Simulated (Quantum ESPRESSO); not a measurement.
# Neighbours in CuO, shell by shell

Tenorite (CuO) in the monoclinic space group C2/c, a = 4.307 Å, b = 3.843 Å, c = 5.121 Å and β = 90.2°. The picture shows the structure after relaxing cell and atoms with PBEsol in Quantum ESPRESSO.

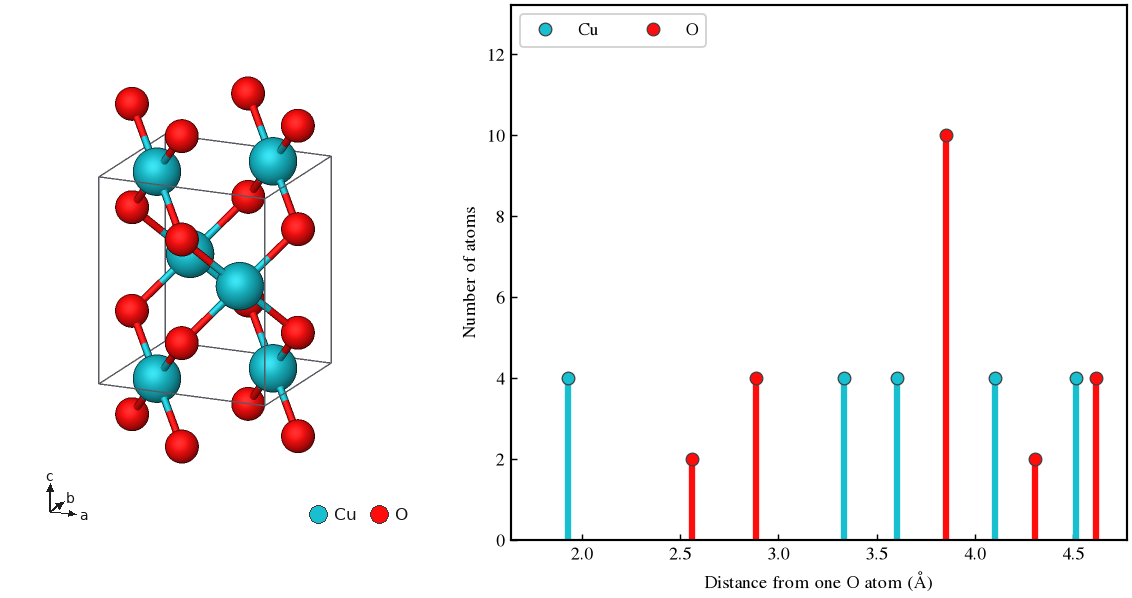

Counting outward from one O, the atoms come in shells: 4 Cu at 1.93 Å, 2 O at 2.56 Å, 4 O at 2.89 Å and 4 Cu at 3.33 Å. A pair distribution function has its peaks at these distances, each broadened by the atoms' motion. The nearest other O atoms lie 2.56 Å away, 1.33 times as far as the first shell.

| distance (Å) | element | atoms |
| --- | --- | --- |
| 1.929 | Cu | 4 |
| 2.561 | O | 2 |
| 2.886 | O | 4 |
| 3.332 | Cu | 4 |
| 3.605 | Cu | 4 |
| 3.855 | O | 10 |
| 4.103 | Cu | 4 |
| 4.307 | O | 2 |
| 4.514 | Cu | 4 |
| 4.618 | O | 4 |

Run time: 11 min on 8 MPI ranks of Arm Neoverse V1, shared host (Quantum ESPRESSO's pw.x, cell relaxation, PBEsol, spin-polarised, CuO, 4 atoms, k-mesh 8×8×4, cutoff 612.3 eV).

[This study's Quantum ESPRESSO runs used version 7.5.]
